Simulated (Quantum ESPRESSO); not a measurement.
# Phonon dispersion of Hf

Hf (space group Fm3̄m, No. 225); a = 4.340 Å. The plot shows phonons computed with LDA in Quantum ESPRESSO by density-functional perturbation theory on 4 × 4 × 4 wavevectors (a plane-wave cutoff of 789 eV and 12 × 12 × 12 k-points), at the computed lattice constants. The density of states beside it is slightly smoothed.

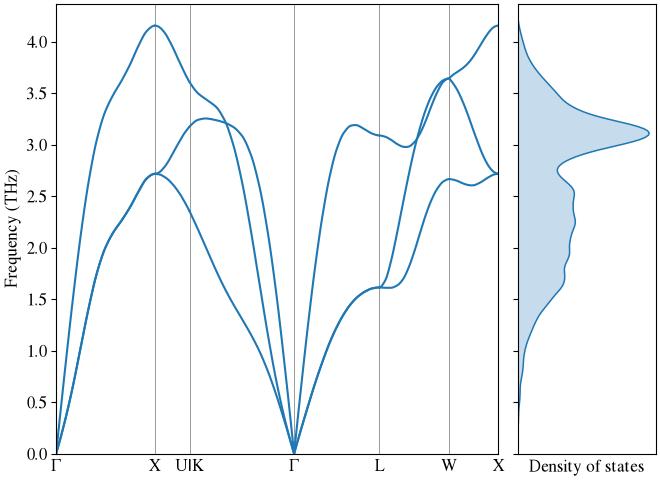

## Questions

1. How many atoms does the primitive cell hold, judging by the number of branches?
2. Which of the acoustic branches coincide along a line from Γ?
3. What is the highest frequency on the path, in THz and in meV?

## Answers

1. One: there are 3 branches, three for each atom.
2. Along Γ–X, for example, the two lowest branches coincide: they are the transverse acoustic pair, which reaches 2.72 THz at X.
3. 4.16 THz, which is 17.2 meV.

Hf normally takes another structure (P6₃/mmc).

The underlying crystal structure is not the ambient form of Hf, or its cell was measured under non-ambient conditions.

Measured cost of this study's runs, whether or not they are used above (LDA, Hf, 1 atom, k-mesh 12×12×12, cutoff 58 Ry), on shared hosts:

| program | run | q-mesh | hardware | wall time |
| --- | --- | --- | --- | --- |
| Quantum ESPRESSO's pw.x | SCF | – | 4 MPI ranks of Arm Neoverse V2 | 3.4 s |
| Quantum ESPRESSO's ph.x | phonons by linear response | 4×4×4 | 4 MPI ranks of Arm Neoverse V2 | 16 min |
| Quantum ESPRESSO's matdyn.x | phonon dispersion | 4×4×4 | 1 thread of Arm Neoverse V2 | 0.45 s |

Each time is that of one step. Some steps read the files of earlier runs, which need not all be listed here.

[This study's Quantum ESPRESSO runs used version 7.5.]
